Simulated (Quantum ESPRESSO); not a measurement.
## CsI (Pm-3m): functionals and potentials for phonons

Aim: how far do the phonons of CsI (Pm-3m) hang on the functional and the potentials?

Calculated with Quantum ESPRESSO 7.5; DFT LDA, scalar-relativistic, plane waves, PseudoDojo norm-conserving pseudopotentials.

## 1. Starting point

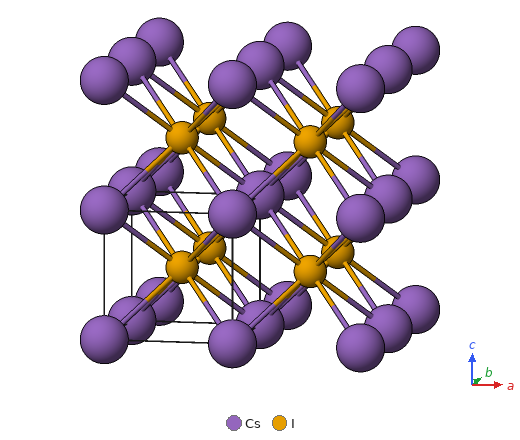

Start, viewed slightly off an axis; caesium purple, iodine orange. 2×2×2 cells are drawn. Some periodic images of atoms are drawn too.

## 2. A first look

Before anything dear is run, a loose run with smearing shows whether this is a metal and how far the cell is from rest.

File probe.in:

```
&control
   calculation = 'scf'
   prefix = 'x'
   outdir = './tmp'
   pseudo_dir = './pseudo'
   tprnfor = .true.
   tstress = .true.
   verbosity = 'high'
/
&system
   ibrav = 0
   nat = 2
   ntyp = 2
   ecutwfc = 70.0
   occupations = 'smearing'
   smearing = 'gaussian'
   degauss = 0.01
/
&electrons
   conv_thr = 1.0d-07
   mixing_beta = 0.7
   electron_maxstep = 100
/
ATOMIC_SPECIES
 Cs    132.9055  Cs.upf
 I     126.9045  I.upf
CELL_PARAMETERS angstrom
     4.566700000    0.000000000    0.000000000
     0.000000000    4.566700000    0.000000000
     0.000000000    0.000000000    4.566700000
ATOMIC_POSITIONS crystal
 Cs     0.000000000   0.000000000   0.000000000
 I      0.500000000   0.500000000   0.500000000
K_POINTS automatic
 4 4 4 0 0 0
```

On the command line:

```bash
$ OMP_NUM_THREADS=1 mpirun -n 4 pw.x -nk 4 -in probe.in > probe.out
```

Log:

```text
[banners, grids, parts of the stress and lines that vanish by symmetry left out]
Program PWSCF v.7.5
     Message from routine setup:
     using ibrav=0 with symmetry is DISCOURAGED, use correct ibrav instead
[...]
kinetic-energy cutoff     =      70.0000  Ry
     charge density cutoff     =     280.0000  Ry
     scf convergence threshold =      1.0E-07
[...]
Exchange-correlation= SLA  PW   NOGX NOGC
                           (   1   4   0   0   0   0   0)
[...]
48 Sym. Ops., with inversion, found
[...]
(     0          1          0      )
                  (     0          0          1      )
[...]
(  0.0000000  1.0000000  0.0000000 )
                  (  0.0000000  0.0000000  1.0000000 )
[...]
(     0         -1          0      )
                  (     0          0          1      )
[...]
(  0.0000000 -1.0000000  0.0000000 )
[...]
(     0          0          1      )
                  (     1          0          0      )
[...]
( -1.0000000  0.0000000  0.0000000 )
                  (  0.0000000  1.0000000  0.0000000 )
[...]
number of k points=    10  Gaussian smearing, width (Ry)=  0.0100
[...]
End of self-consistent calculation
[...]
the Fermi energy is     4.2552 ev
!    total energy              =     -73.13614413 Ry
[...]
convergence has been achieved in   5 iterations
[...]
atom    1 type  1   force =     0.00000000    0.00000000    0.00000000
     atom    2 type  2   force =     0.00000000    0.00000000    0.00000000
[...]
Total force =     0.000000     Total SCF correction =     0.000000
[...]
total   stress  (Ry/bohr**3)                   (kbar)     P=      -14.03
[...]
XML data file, charge density, pseudopotentials, collected wavefunctions

   JOB DONE.
```

Elapsed: 4.8 s, on 4 MPI ranks of Intel Xeon at 2.70GHz, shared host.

Numbers from this step:

- volume per atom: 47.62 Å³
- pressure: -1.403 GPa
- gap on the k-mesh: 3.523 eV

A gap of 3.5 eV opens on this mesh, so the crystal is taken as an insulator; the start stands at -1.4 GPa.

## 3. Relaxing the cell and atoms

The relaxation runs at a cutoff a fifth above that of the response, since stress converges more slowly with the basis than frequencies do. Forces and stress are brought to rest with tight thresholds.

File relax.in:

```
&control
   calculation = 'vc-relax'
   prefix = 'x'
   outdir = './tmp'
   pseudo_dir = './pseudo'
   tprnfor = .true.
   tstress = .true.
   forc_conv_thr = 2.0d-05
   etot_conv_thr = 1.0d-07
   nstep = 40
/
&system
   ibrav = 0
   nat = 2
   ntyp = 2
   ecutwfc = 84
   occupations = 'fixed'
   nbnd = 10
/
&electrons
   conv_thr = 1.0d-11
   mixing_beta = 0.7
   electron_maxstep = 100
/
&ions
/
&cell
   press_conv_thr = 0.2
/
ATOMIC_SPECIES
 Cs    132.9055  Cs.upf
 I     126.9045  I.upf
CELL_PARAMETERS angstrom
     4.566700000    0.000000000    0.000000000
     0.000000000    4.566700000    0.000000000
     0.000000000    0.000000000    4.566700000
ATOMIC_POSITIONS crystal
 Cs     0.000000000   0.000000000   0.000000000
 I      0.500000000   0.500000000   0.500000000
K_POINTS automatic
 4 4 4 0 0 0
```

On the command line:

```bash
$ OMP_NUM_THREADS=1 mpirun -n 4 pw.x -nk 4 -in relax.in > relax.out
```

Log:

```text
[banners, grids, parts of the stress and lines that vanish by symmetry left out]
[banner, memory and clock lines left out]
Program PWSCF v.7.5

[...]
kinetic-energy cutoff     =      84.0000  Ry
     charge density cutoff     =     336.0000  Ry
     scf convergence threshold =      1.0E-11
[...]
energy convergence thresh.=      1.0E-07
     force convergence thresh. =      2.0E-05
     press convergence thresh. =      2.0E-01
     Exchange-correlation= SLA  PW   NOGX NOGC
                           (   1   4   0   0   0   0   0)
[...]
48 Sym. Ops., with inversion, found
[...]
number of k points=    10
[...]
End of self-consistent calculation
[...]
highest occupied, lowest unoccupied level (ev):     2.8673    6.3912
!    total energy              =     -73.13616843 Ry
[...]
convergence has been achieved in   9 iterations
[...]
atom    1 type  1   force =     0.00000000    0.00000000    0.00000000
     atom    2 type  2   force =     0.00000000    0.00000000    0.00000000
     Total force =     0.000000     Total SCF correction =     0.000000
[...]
total   stress  (Ry/bohr**3)                   (kbar)     P=      -14.00
[...]
number of bfgs steps    =   0
[...]
CELL_PARAMETERS (angstrom)
[...]
ATOMIC_POSITIONS (crystal)
Cs               0.0000000000        0.0000000000        0.0000000000
I                0.5000000000        0.5000000000        0.5000000000
[...]
New effective cutoffs (rho, wfc):  337.16   84.36
[...]
End of self-consistent calculation
[...]
highest occupied, lowest unoccupied level (ev):     2.9267    6.4742
!    total energy              =     -73.13659400 Ry
[...]
convergence has been achieved in   7 iterations
[...]
atom    1 type  1   force =     0.00000000    0.00000000    0.00000000
     atom    2 type  2   force =     0.00000000    0.00000000    0.00000000
     Total force =     0.000000     Total SCF correction =     0.000000
[...]
total   stress  (Ry/bohr**3)                   (kbar)     P=      -13.34
[...]
number of bfgs steps    =   1
[...]
WARNING: bfgs curvature condition failed, Theta= 0.844
[...]
CELL_PARAMETERS (angstrom)
[...]
ATOMIC_POSITIONS (crystal)
Cs               0.0000000000        0.0000000000        0.0000000000
I                0.5000000000        0.5000000000        0.5000000000
[...]
New effective cutoffs (rho, wfc):  339.58   84.96
[...]
End of self-consistent calculation
[...]
highest occupied, lowest unoccupied level (ev):     3.0170    6.6007
!    total energy              =     -73.13718885 Ry
[...]
convergence has been achieved in  10 iterations
[...]
atom    1 type  1   force =     0.00000000    0.00000000    0.00000000
     atom    2 type  2   force =     0.00000000    0.00000000    0.00000000
     Total force =     0.000000     Total SCF correction =     0.000000
[...]
total   stress  (Ry/bohr**3)                   (kbar)     P=      -12.29
[...]
number of bfgs steps    =   2
[...]
CELL_PARAMETERS (angstrom)
[...]
ATOMIC_POSITIONS (crystal)
[...]
New effective cutoffs (rho, wfc):  343.27   85.89
[...]
End of self-consistent calculation
[...]
convergence has been achieved in   9 iterations
[...]
atom    1 type  1   force =     0.00000000    0.00000000    0.00000000
     atom    2 type  2   force =     0.00000000    0.00000000    0.00000000
     Total force =     0.000000     Total SCF correction =     0.000000
[...]
total   stress  (Ry/bohr**3)                   (kbar)     P=       -2.32
[...]
number of bfgs steps    =   5
[...]
New effective cutoffs (rho, wfc):  361.45   90.43
[...]
highest occupied, lowest unoccupied level (ev):     3.8538    7.6522
!    total energy              =     -73.13973639 Ry
[...]
convergence has been achieved in   8 iterations
[...]
atom    1 type  1   force =     0.00000000    0.00000000    0.00000000
     atom    2 type  2   force =     0.00000000    0.00000000    0.00000000
     Total force =     0.000000     Total SCF correction =     0.000000
[...]
total   stress  (Ry/bohr**3)                   (kbar)     P=        0.28
[...]
number of bfgs steps    =   6
[...]
New effective cutoffs (rho, wfc):  361.04   90.33
[...]
highest occupied, lowest unoccupied level (ev):     3.8378    7.6395
!    total energy              =     -73.13973729 Ry
[...]
convergence has been achieved in   8 iterations
[...]
atom    1 type  1   force =     0.00000000    0.00000000    0.00000000
     atom    2 type  2   force =     0.00000000    0.00000000    0.00000000
     Total force =     0.000000     Total SCF correction =     0.000000
[...]
total   stress  (Ry/bohr**3)                   (kbar)     P=       -0.01
[...]
number of bfgs steps    =   7
[...]
small trust_radius: resetting bfgs history
[...]
CELL_PARAMETERS (angstrom)
[...]
ATOMIC_POSITIONS (crystal)
[...]
New effective cutoffs (rho, wfc):  361.04   90.33
[...]
End of self-consistent calculation
[...]
highest occupied, lowest unoccupied level (ev):     3.8378    7.6396
!    total energy              =     -73.13973729 Ry
[...]
convergence has been achieved in   2 iterations
[...]
atom    1 type  1   force =     0.00000000    0.00000000    0.00000000
     atom    2 type  2   force =     0.00000000    0.00000000    0.00000000
     Total force =     0.000000     Total SCF correction =     0.000000
[...]
total   stress  (Ry/bohr**3)                   (kbar)     P=       -0.01
[...]
bfgs converged in   9 scf cycles and   8 bfgs steps
[...]
End of BFGS Geometry Optimization
     Final enthalpy           =     -73.1397372874 Ry
     File ./tmp/x.bfgs deleted, as requested
[...]
CELL_PARAMETERS (angstrom)
[...]
ATOMIC_POSITIONS (crystal)
Cs               0.0000000000        0.0000000000        0.0000000000
I                0.5000000000        0.5000000000        0.5000000000
[...]
Final scf calculation at the relaxed structure.
[...]
kinetic-energy cutoff     =      84.0000  Ry
     charge density cutoff     =     336.0000  Ry
     scf convergence threshold =      1.0E-13
[...]
press convergence thresh. =      2.0E-01
     Exchange-correlation= SLA  PW   NOGX NOGC
                           (   1   4   0   0   0   0   0)
[...]
48 Sym. Ops., with inversion, found
[...]
number of k points=    10
[...]
c_bands:  1 eigenvalues not converged
     c_bands:  2 eigenvalues not converged
[...]
End of self-consistent calculation
[...]
highest occupied, lowest unoccupied level (ev):     3.8378    7.6396
!    total energy              =     -73.13972321 Ry
[...]
convergence has been achieved in  10 iterations
[...]
atom    1 type  1   force =     0.00000000    0.00000000    0.00000000
     atom    2 type  2   force =     0.00000000    0.00000000    0.00000000
     Total force =     0.000000     Total SCF correction =     0.000000
[...]
total   stress  (Ry/bohr**3)                   (kbar)     P=       -0.02
[...]
XML data file, charge density, pseudopotentials, collected wavefunctions
```

Elapsed: 55 s, on 4 MPI ranks; 3.7 min of CPU time.

The steps of the relaxation:

| step | energy less that of the first step (eV) | largest force (eV/Å) | pressure (GPa) | volume (Å³) |
| --- | --- | --- | --- | --- |
| 1 | 0.0000 | 0.0000 | -1.40 | 95.24 |
| 2 | -0.0058 | 0.0000 | -1.33 | 94.56 |
| 3 | -0.0139 | 0.0000 | -1.23 | 93.55 |
| 4 | -0.0246 | 0.0000 | -1.06 | 92.04 |
| 5 | -0.0373 | 0.0000 | -0.76 | 89.82 |
| 6 | -0.0477 | 0.0000 | -0.23 | 86.55 |
| 7 | -0.0485 | 0.0000 | 0.03 | 85.19 |
| 8 | -0.0486 | 0.0000 | 0.00 | 85.33 |
| 9 | -0.0486 | 0.0000 | 0.00 | 85.33 |
| 10 | -0.0484 | 0.0000 | 0.00 | 85.33 |

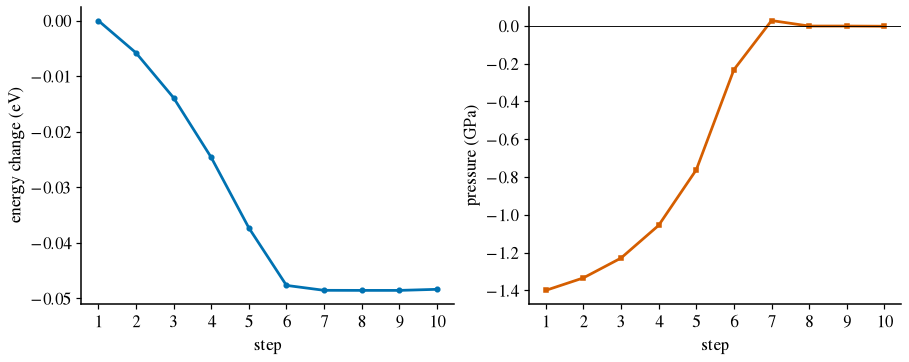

Energy and pressure along the relaxation.

| conventional cell, symmetrised | before | after | change |
| --- | --- | --- | --- |
| a (Å) | 4.567 | 4.403 | -3.6 % |
| b (Å) | 4.567 | 4.403 | -3.6 % |
| c (Å) | 4.567 | 4.403 | -3.6 % |
| volume (Å³/atom) | 47.62 | 42.67 | -10.4 % |

Final coordinates:

```xyz
2
Lattice="4.4026 0.0000 0.0000 0.0000 4.4026 0.0000 0.0000 0.0000 4.4026" Properties=species:S:1:pos:R:3 pbc="T T T"
Cs    0.0000    0.0000    0.0000
I     2.2013    2.2013    2.2013
```

The last row of the table of steps is pw.x's closing run on a basis chosen anew for the final cell, so its energy can jump.

This step gave:

```
volume per atom   : 42.67 Å³
pressure          : -0.002 GPa
gap on the k-mesh : 3.802 eV
```

The volume changes by -10.4 % from the cell with which this run began.

## 4. Ground state

The response is built on this ground state, so it is converged far tighter than an energy would need. With a gap, occupations are fixed, which also allows the response to an electric field.

File scf.in:

```
&control
   calculation = 'scf'
   prefix = 'x'
   outdir = './tmp'
   pseudo_dir = './pseudo'
   tprnfor = .true.
   tstress = .true.
/
&system
   ibrav = 0
   nat = 2
   ntyp = 2
   ecutwfc = 70.0
   occupations = 'fixed'
   nbnd = 10
/
&electrons
   conv_thr = 1.0d-12
   mixing_beta = 0.7
   electron_maxstep = 100
/
ATOMIC_SPECIES
 Cs    132.9055  Cs.upf
 I     126.9045  I.upf
CELL_PARAMETERS angstrom
     4.402551278    0.000000000    0.000000000
     0.000000000    4.402551278    0.000000000
     0.000000000    0.000000000    4.402551278
ATOMIC_POSITIONS crystal
 Cs     0.000000000   0.000000000   0.000000000
 I      0.500000000   0.500000000   0.500000000
K_POINTS automatic
 4 4 4 0 0 0
```

On the command line:

```bash
$ OMP_NUM_THREADS=1 mpirun -n 4 pw.x -nk 4 -in scf.in > scf.out
```

Log:

```text
[banners, grids, parts of the stress and lines that vanish by symmetry left out]
[banner, memory and clock lines left out]
Program PWSCF v.7.5

[...]
kinetic-energy cutoff     =      70.0000  Ry
     charge density cutoff     =     280.0000  Ry
     scf convergence threshold =      1.0E-12
[...]
Exchange-correlation= SLA  PW   NOGX NOGC
                           (   1   4   0   0   0   0   0)
[...]
48 Sym. Ops., with inversion, found
[...]
number of k points=    10
[...]
End of self-consistent calculation
[...]
highest occupied, lowest unoccupied level (ev):     3.8379    7.6398
!    total energy              =     -73.13969772 Ry
[...]
convergence has been achieved in  11 iterations
[...]
atom    1 type  1   force =     0.00000000    0.00000000    0.00000000
     atom    2 type  2   force =     0.00000000    0.00000000    0.00000000
     Total force =     0.000000     Total SCF correction =     0.000000
[...]
total   stress  (Ry/bohr**3)                   (kbar)     P=       -0.03
[...]
XML data file, charge density, pseudopotentials, collected wavefunctions
```

Elapsed: 5.5 s, on 4 MPI ranks.

Numbers from this step:

```yaml
pressure: -0.003000 GPa
```

The cell stands at -0.0030 GPa, close enough for phonons.

(Part 1 of 4 ends here.)

[Host names and launcher messages were left out of these logs when they were recorded.]

[Logs are printed without paths, hosts, clocks, repeated set-up lines and the standing remarks that a program may print on its own settings, such as how far it seeks lower states.]

[Hosts, paths, dates, database ids (printed as entryN), source tags and the programs' standing remarks are cut or masked in the printed files.]
